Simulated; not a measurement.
# Dielectric function and optical constants of Bi2Se3 (Paraguanajuatite)

What colour and refractive index does Bi2Se3 (Paraguanajuatite) have at this level of theory?

Main program and level: unnamed code; DFT, PBE, plane-wave PAW, default files, scalar-relativistic, independent-particle optical response without local fields.

The experiments to compare with:

“Pressure-induced phase transition in Bi2Se3 at 3 GPa: electronic topological transition or not?” (2016, arxiv:1602.05854) quotes from earlier work for Bi2Se3, rhombohedral alpha (bulk crystal): band gap (bulk band gap, quoted from earlier experiment) about 0.35 eV [literature value quoted in passing; method, temperature and doping not given].

## 1. The structure

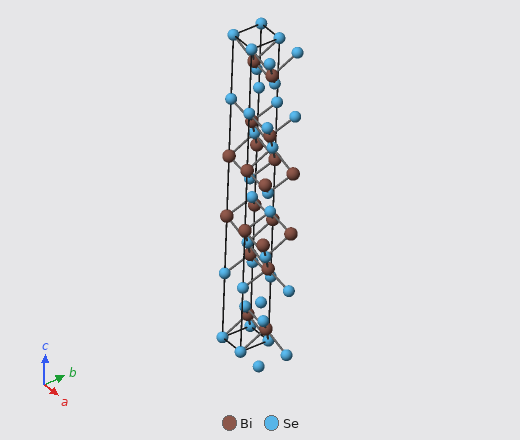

The starting structure, seen slightly off an axis (bismuth brown, selenium blue). 2×1×1 cells are drawn. This picture shows the conventional cell, with its axes. Bonds to atoms that aren't drawn are left out. Some periodic images of atoms are drawn too.

## 2. Ground state and bands

The self-consistent density comes first; it also tells whether there is a gap, which decides the occupations and the need for a Drude term.

This step: DFT, PBE, plane-wave PAW, default files, scalar-relativistic, ground state.

Input file input.yaml:

```yaml
crystal:
  lattice:
    - [2.0715, 1.1959810826, 9.5453333333]
    - [-2.0715, 1.1959810826, 9.5453333333]
    - [0.0, -2.3919621653, 9.5453333333]
  atoms:
    - { symbol: Bi, position: [0.5992, 0.5992, 0.5992] }
    - { symbol: Bi, position: [0.4008, 0.4008, 0.4008] }
    - { symbol: Se, position: [0.7883, 0.7883, 0.7883] }
    - { symbol: Se, position: [0.2117, 0.2117, 0.2117] }
    - { symbol: Se, position: [0.0, 0.0, 0.0] }
kpoints:
  mp_grid: { grid: [6, 6, 6] }
  band_path:
    path:
      - [[0.0, 0.0, 0.0], [0.5, 0.0, 0.0], [0.5, 0.17713253, -0.17713253]]
      - [[0.82286747, 0.5, 0.17713253], [0.5, 0.5, 0.5], [0.0, 0.0, 0.0], [0.33856627, 0.0, -0.33856627]]
      - [[0.66143373, 0.33856627, 0.0], [0.5, 0.5, 0.0], [0.66143373, 0.66143373, 0.17713253], [0.5, 0.5, 0.5]]
      - [[0.5, 0.0, 0.0], [0.82286747, 0.33856627, 0.33856627]]
    npoints: 6
scf:
  occupations: { method: fermi_dirac, width: 0.05 }
  n_extra_bands: 9
hamiltonian:
  xc: pbe
  pseudopotentials: { kind: paw }
output:
  forces: true
  stress: true
  populations: true
  write_bands: true
  write_density: true
  write_potential: true
  elf: true
  volumetric_format: npy
```

Run with:

```console
> dft run input.yaml --threads 4 --pin off --max-ram 8192MiB --backend cpu --events-out ev --progress --plain --runs-dir out
```

Numbers of over 12 decimals in the logs are rounded to 6 here.

What it wrote:

```text
basis.fft_grid_basis auto: the FFT boxes are laid along the combinations [[1, -1, 0], [0, 1, 0], [0, -1, 1]] of the cell's own vectors, 4.143, 9.840 and 4.143 Å long. The dense box has 30×72×30 points. Along the cell's own vectors, as sized, it would have 72×72×72, 5.76 times as many. Of the 12 symmetry operations that the crystal satisfies within crystal.symmetry.tolerance (time reversal apart; of a slab, those that [...]
scf.n_extra_bands = 9 over 39 filled bands (N_el = 78.0): the run solves 48 bands
Engine: dft, aarch64-unknown-linux-gnu
Pseudopotentials: kind: paw
Pseudopotential: Bi, paw, valence charge 15, recommended cutoff 420 eV (normal), Bi.paw
Pseudopotential: Se, paw, valence charge 16, recommended cutoff 420 eV (normal), Se.paw
Functional definition: PBE
  parameter kappa = 0.804
  parameter beta = 0.066725
  exchange = pbe_x(kappa = kappa, mu = beta*pi^2/3)
  correlation = pbe_c(beta = beta)
Crystal: 5 atoms, lattice volume = 141.890 Å³
Basis set: ecut = 420 eV, 2743 PW (Γ), FFT grids on a1−a2, a2, −a2+a3, exchange–correlation on 60×144×60 points (8 copies of the dense FFT grid, shifted against one another)
Bands: 48, of which v1, the nominal top of the filled ones, is band 39 counted from 1 (38 counted from 0)
Symmetry: 12 space group operations
Space group: R-3m (ITA 166), of the structure as read, at distance tolerance 5.2e-5 Å
k-points: 32 of 216
Non-local potential: Bi, projectors of the file, l = 0: 2, l = 1: 2, l = 2: 2, l = 3: 2
Non-local potential: Se, projectors of the file, l = 0: 2, l = 1: 2, l = 2: 3, l = 3: 1
PAW form: soft (Blöchl's): semilocal exchange-correlation on the pseudo side does not see the compensation charge
PAW one-centre angular grid: Bi, 590 points (default); XC on 64 Gauss nodes
PAW one-centre angular grid: Se, 590 points (default); XC on 64 Gauss nodes
Initial density: superposition of atomic densities (neutral atoms: chi_scale 0, normalization atom), corrected by the library's trained network
Initial wavefunctions: pseudopotential atomic-orbital guess
Functional: x = pbe(κ = 0.804, μ = 0.219515), c = pbe(β = 0.066725)
SCF iter   1: F=—  HF=-41202.216438 eV  |F-HF|=—  |Δ(HF+E_count)|=         —  Δρ=1.35e-3  dr2=4.31e-3  ethr=1.77e-3  ⟨swp⟩=8.0  Hψ=6254  notcnv=0  defer=20
preconditioner: auto → Resta (q_TF=auto, 2.469 Å⁻¹)  ε∞=3.8  [insulator: Δε(μ)=0.207 eV  Ē_g=9.779 eV  σ=0.050 eV  W_gap=0.78  n_scr=36 (ndim 8)  ℏωp=16.5 eV  f_vac=0.033  D(μ)=0.04/eV (n_scr^D=0)  ε∞_Penn≈3.8]
SCF iter   2: F=—  HF=-41202.214557 eV  |F-HF|=—  |Δ(HF+E_count)|=   1.88e-3  Δρ=6.47e-4  dr2=6.56e-4  ethr=5.53e-6  ⟨swp⟩=2.1  Hψ=2664  notcnv=0  defer=40
SCF iter   3: F=—  HF=-41202.214675 eV  |F-HF|=—  |Δ(HF+E_count)|=   1.18e-4  Δρ=3.22e-4  dr2=1.86e-4  ethr=8.41e-7  ⟨swp⟩=2.6  Hψ=2259  notcnv=0  defer=40
SCF iter   4: F=—  HF=-41202.214777 eV  |F-HF|=—  |Δ(HF+E_count)|=   1.01e-4  Δρ=1.13e-4  dr2=3.48e-5  ethr=2.39e-7  ⟨swp⟩=2.2  Hψ=2139  notcnv=0  defer=40
SCF iter   5: F=—  HF=-41202.214773 eV  |F-HF|=—  |Δ(HF+E_count)|=   3.71e-6  Δρ=4.49e-5  dr2=3.41e-6  ethr=4.46e-8  ⟨swp⟩=2.6  Hψ=2404  notcnv=0  defer=40
SCF iter   6: F=—  HF=-41202.214777 eV  |F-HF|=—  |Δ(HF+E_count)|=   3.91e-6  Δρ=1.37e-5  dr2=4.46e-7  ethr=4.37e-9  ⟨swp⟩=2.0  Hψ=2712  notcnv=0  defer=40
SCF iter   7: F=-41202.214777 eV  HF=-41202.214777 eV  |F-HF|=5.48e-8  |Δ(HF+E_count)|=   2.93e-7  Δρ=6.18e-6  dr2=5.42e-8  ethr=1.28e-10  ⟨swp⟩=14.9  Hψ=13397  notcnv=0
SCF 1 converged in 7 iterations: F = -41202.214777 eV  dr2 = 5.42e-8
  Residual-converged pass: ⟨swp⟩=1.0  Hψ=1664  notcnv=0  max |occ|·‖R‖ = 6.9e-9 eV (tolerance 1.0e-8 eV)  dr2=5.42e-8  dr2_onsite=1.84e-8  max |Δocc| = 1.1e-10
  greatest PAW one-centre occupation: 1.000 electrons in one spin orbital (limit 2), on the Se atom at site 3 (counted from 0), in its partial waves of l = 2
NSCF: frozen V_eff on 58 k-points
SCF converged after 7 iterations
Free energy (F): -41202.214777 eV
Harris-Foulkes:  -41202.214777 eV  (|F-HF|=5.48e-8)
Internal energy: -41202.214411 eV  (E = F + TS)
E sigma→0 (E₀):  -41202.214594 eV
Entropy (-TS):   -0.000366 eV (-0.073 meV/atom)
Fermi energy:    9.187955 eV
--- Per-component energies (eV) ---
  E_band       = -1339.074824
  E_kinetic    = 957.903663
  E_local      = -10358.443959  (includes V_loc(G=0)·N_el)
  E_nonlocal   = -663.308825
  E_hartree    = 4612.147793
  E_xc         = -617.048247
  E_vxc        = -584.939944  (∫ρ·V_xc dr)
  E_paw        = -27059.085612  (= ΣΔE_a)
  E_vpaw       = 85.418135  (= ΣTr[D̂ρ^β])
  E_aug_tail   = -0.002644  (compensation charges beyond the density's cutoff)
  E_ewald      = -8074.376580
  E_smearing   = -0.000366  (= −TS)
  E_closure    = 0.000000  (closes the sum)
  Σ components = -41202.214777   (vs F -41202.214777, Δ=0.00e0)
--- Forces (eV/Å), atoms counted from 1 ---
  atom   1  Bi     0.00000000    -0.00000000     0.18145153
  atom   2  Bi     0.00000000     0.00000000    -0.18145153
  atom   3  Se     0.00000000    -0.00000000     0.17612367
  atom   4  Se     0.00000000     0.00000000    -0.17612367
  atom   5  Se     0.00000000    -0.00000000     0.00000000
  max |Σ_I F_I| component: 2.78e-17 eV/Å
--- Stress (GPa, compression-positive) ---
        2.509653       0.000000       0.000000
        0.000000       2.509653      -0.000000
        0.000000      -0.000000       2.552730
  P = ⅓ Tr σ = 2.5240 GPa (25.240 kbar)
--- Band table (eV; the first three rows and the last of 32) ---
  k-point 0: bands = [... 35 lower, 7.2056, 7.8639, 7.8639, 9.0769, 9.2979, 10.4746, 10.4746, 11.2060, ... 5 higher]
  k-point 1: bands = [... 35 lower, 7.7644, 7.7818, 7.9865, 8.3987, 10.4343, 10.8544, 11.1552, 11.2794, ... 5 higher]
  k-point 2: bands = [... 35 lower, 6.6719, 7.6131, 7.8444, 8.5136, 10.1080, 11.1524, 11.4322, 12.1230, ... 5 higher]
  k-point 31: bands = [... 35 lower, 7.5399, 7.6952, 7.6952, 8.6245, 9.7106, 10.7820, 10.7820, 11.1388, ... 5 higher]
--- Löwdin populations: 5 sites ---
  site symbol       q [e]
     0     Bi     14.3496
     1     Bi     14.3496
     2     Se     16.3094
     3     Se     16.3094
     4     Se     16.4996
  spilling = 0.002341 (of n_electrons = 78.000000)
```

It took 5.5 s on 4 threads of Arm Neoverse V2, shared host; peak memory 0.6 GiB.

Read-outs, printed or worked out from the files:

- free energy: -41202.2148 eV
- Fermi energy: 9.188 eV
- gap by band count: 0.2210 eV
- electrons: 78
- symmetry operations: 12
- pressure: 2.524 GPa
- volume: 141.9 Å³
- gap on the path: 0.2210 eV
- least direct gap on the path: 0.2210 eV

There is a gap, 0.22 eV on the path, so no carriers' term is needed. The cell is left with a pressure of 2.5 GPa and forces up to 0.18 eV/Å, as it stands unrelaxed at this level.

The electronic bands at the labelled points (eV, zero at the Fermi level; v1 is the highest filled band, c1 the lowest empty one):

```csv
point,v4,v3,v2,v1,c1,c2,c3,c4
Γ,-1.98,-1.32,-1.32,-0.11,0.11,1.29,1.29,2.02
L,-3.11,-2.26,-1.35,-0.67,0.73,1.81,2.86,3.04
B1,-2.76,-2.00,-1.18,-0.81,1.55,2.13,2.75,3.68
jump to B,-2.76,-2.00,-1.18,-0.81,1.55,2.13,2.75,3.68
Z,-1.65,-1.49,-1.49,-0.56,0.52,1.59,1.59,1.95
Γ,-1.98,-1.32,-1.32,-0.11,0.11,1.29,1.29,2.02
X,-3.11,-1.86,-1.33,-0.80,1.55,2.41,2.49,3.92
jump to Q,-3.11,-1.86,-1.33,-0.80,1.55,2.41,2.49,3.92
F,-2.00,-1.99,-1.75,-1.11,1.23,1.85,2.48,2.88
P1,-2.51,-1.63,-1.51,-1.24,1.20,1.93,2.25,2.87
Z,-1.65,-1.49,-1.49,-0.56,0.52,1.59,1.59,1.95
jump to L,-3.11,-2.26,-1.35,-0.67,0.73,1.81,2.86,3.04
P,-2.51,-1.63,-1.51,-1.24,1.20,1.93,2.25,2.87
```

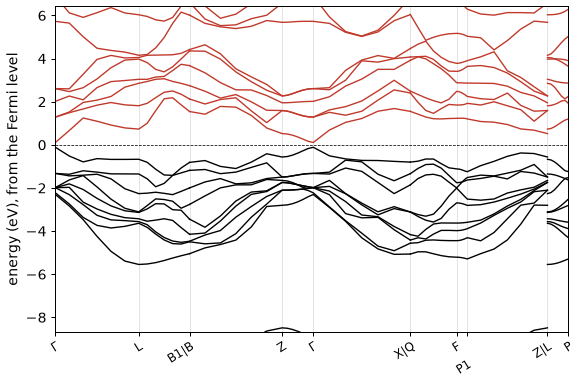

Electronic bands along the path; lines of filled and empty bands in two colours.

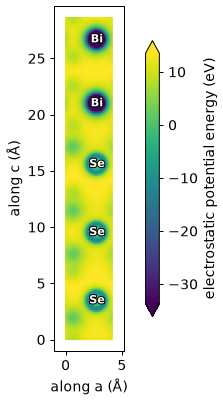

Electrostatic potential energy in the ac plane of the conventional cell at fractional y = 0.333, with atoms of Bi and Se within 0.2 Å of it. With pseudopotentials it is smooth inside the atoms' cores, unlike the true potential.

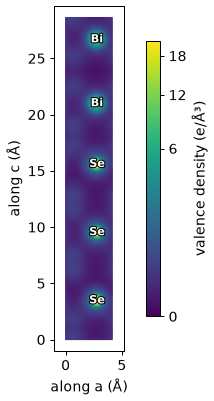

Valence density in the ac plane of the conventional cell at fractional y = 0.333, with atoms of Bi and Se within 0.2 Å of it. It is the smooth field of the valence electrons, not physical close to the nuclei. The colour scale is stretched toward low values.

## 3. Spectrum

The spectrum is a sum over vertical transitions between filled and empty bands at the fixed density, so many empty bands are needed.

This step: DFT, PBE, plane-wave PAW, default files, scalar-relativistic, independent-particle optical response without local fields.

input.yaml, the sections that differ from step 2:

```yaml
kpoints:
  mp_grid: { grid: [6, 6, 6] }
scf:
  occupations: { method: gaussian, width: 0.02 }
output:
  optics:
    e_range: [0, 22]
    de: 0.05
    sigma: 0.1
    nscf_kmesh: { grid: [10, 10, 10] }
    bands: { spectra_wanted_up_to: 22 }
# crystal, hamiltonian: as in step 2
```

What it wrote:

```text
[...]
Crystal: 5 atoms, lattice volume = 141.890 Å³
Basis set: ecut = 420 eV, 2743 PW (Γ), FFT grids on a1−a3, a2−a3, a3
Bands: 47, of which v1, the nominal top of the filled ones, is band 39 counted from 1 (38 counted from 0)
Symmetry: 12 space group operations
[...]
k-points: 32 of 216
[...]
SCF iter   1: F=—  HF=-41202.216409 eV  |F-HF|=—  |Δ(HF+E_count)|=         —  Δρ=1.33e-3  dr2=4.22e-3  ethr=1.77e-3  ⟨swp⟩=7.6  Hψ=5955  notcnv=0  defer=2
[...]
SCF iter  11: F=-41202.214693 eV  HF=-41202.214693 eV  |F-HF|=7.28e-12  |Δ(HF+E_count)|=  5.82e-11  Δρ=3.70e-8  dr2=1.94e-12  ethr=1.00e-12  ⟨swp⟩=8.2  Hψ=4996  notcnv=0
SCF 1 converged in 11 iterations: F = -41202.214693 eV  dr2 = 1.94e-12
[...]
NSCF: frozen V_eff on 116 k-points
[...]
output.optics: what the bands over the 115 summed would add to eps1, eps2 and the energy-loss function is held between a lower and an upper bound (6 Lanczos steps). eps1, eps2 and their loss function (loss_summed_bands) are given on every row as the summed bands alone make them. Along an axis, on a row where the two bounds hold the loss function to about 1 % of the greater of itself and 0.5 % of |1/eps|, its cell (loss_completed) is given, with the completed eps1 and eps2 that it is formed of (a cell that is left empty reads nan in the table and null in the record). The two bounds hold it so along every axis on all 441 rows up to 22.000 eV. [rest of the remark cut]
SCF converged after 11 iterations
Free energy (F): -41202.214693 eV
[...]
Internal energy: -41202.214693 eV  (E = F + TS)
E sigma→0 (E₀):  -41202.214693 eV
Fermi energy:    9.187604 eV
[...]
--- Band table (eV; the first three rows and the last of 32) ---
  k-point 0: bands = [... 35 lower, 7.2059, 7.8639, 7.8639, 9.0774, 9.2979, 10.4746, 10.4746, 11.2059, ... 4 higher]
  k-point 1: bands = [... 35 lower, 7.7644, 7.7820, 7.9868, 8.3989, 10.4344, 10.8545, 11.1553, 11.2793, ... 4 higher]
  k-point 2: bands = [... 35 lower, 6.6721, 7.6133, 7.8444, 8.5138, 10.1081, 11.1525, 11.4324, 12.1230, ... 4 higher]
  k-point 31: bands = [... 35 lower, 7.5400, 7.6951, 7.6951, 8.6247, 9.7108, 10.7820, 10.7820, 11.1387, ... 4 higher]
```

It took 4 min on 4 threads; peak memory 4.3 GiB; 14 min of CPU time.

Numbers from this step:

| Property | Result |
| --- | --- |
| electronic dielectric constant ε∞, mean over x, y and z (by symmetry where fewer were run) | 23.69 |
| absorption onset, first axis (α over 10⁴ cm⁻¹, or the direct gap if that lies higher) | 0.6749 eV |
| main peak of Im epsilon, first axis | 2.225 eV |
| centre of weight of the strongest loss peak in the window | 17.55 eV |
| photocurrent from vertical transitions in a film 500 nm thick on a perfect mirror (two passes), AM1.5G, no front reflection, all carriers collected | 61.35 mA/cm² |
| least direct gap on the mesh | 0.2205 eV |
| bands summed | 115 |
| spectra valid up to | 31.47 eV |
| program's estimate of the k-sum error in Im epsilon | 0.66 % |
| electrons in the f-sum | 48.78 |

The Im ε has structure finer than the step of the table below, so its rows give means over 1 eV, whole bins alone (the curve runs from 0 to 22 eV). Peaks (eV: height): E ∥ x or y 2.2: 53.6; E ∥ z 2.5: 51.6.

The Im ε by photon energy; means over each step:

```csv
photon energy (eV),E ∥ x or y,E ∥ z
1,3.79,4.31
2,37.9,24.5
3,25.6,34.8
4,7.86,9.69
5,3.61,2.79
6,2.89,1.14
7,3.38,2.19
8,4.73,4.97
9,2.80,3.67
10,1.92,2.25
11,1.47,1.61
12,1.40,1.37
13,0.965,1.03
14,0.752,0.766
15,0.650,0.723
16,0.503,0.489
17,0.447,0.346
18,0.269,0.243
19,0.238,0.238
20,0.199,0.203
21,0.153,0.161
```

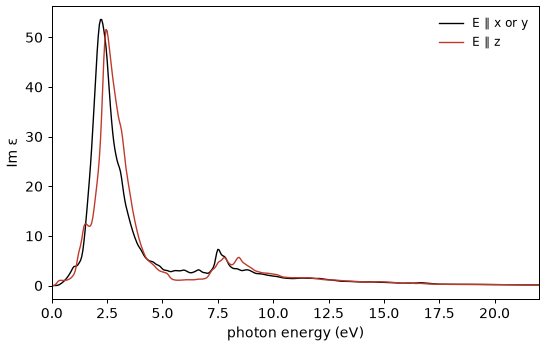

Im ε, plotted against photon energy.

The Re ε by photon energy:

```csv
photon energy (eV),E ∥ x or y,E ∥ z
0,24.3,22.6
1,29.2,27.5
2,37.2,34.8
3,-11.4,-8.42
4,-8.89,-12.9
5,-4.16,-5.50
6,-1.36,-1.47
7,0.433,1.78
8,-2.59,-0.387
9,-1.84,-2.05
10,-1.37,-1.48
11,-0.755,-0.932
12,-0.706,-0.901
13,-0.702,-0.670
14,-0.357,-0.460
15,-0.235,-0.290
16,-0.0328,-0.118
17,-0.0720,-0.0495
18,0.160,0.164
19,0.284,0.316
20,0.378,0.382
21,0.476,0.476
22,0.590,0.578
```

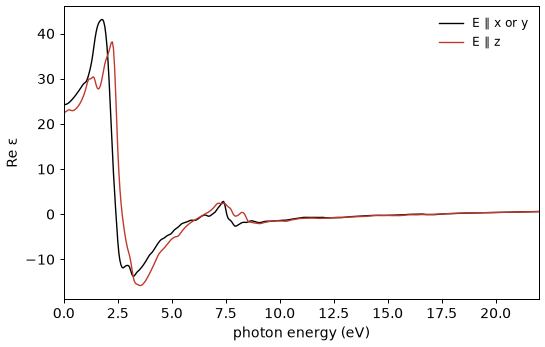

Re ε against photon energy.

(Part 1 of 2 ends here.)

[Logs are printed without paths, hosts, clocks, repeated set-up lines and the standing remarks that a program may print on its own settings, such as how far it seeks lower states.]

[Hosts, paths, dates, database ids (printed as entryN), source tags and the programs' standing remarks are cut or masked in the printed files.]
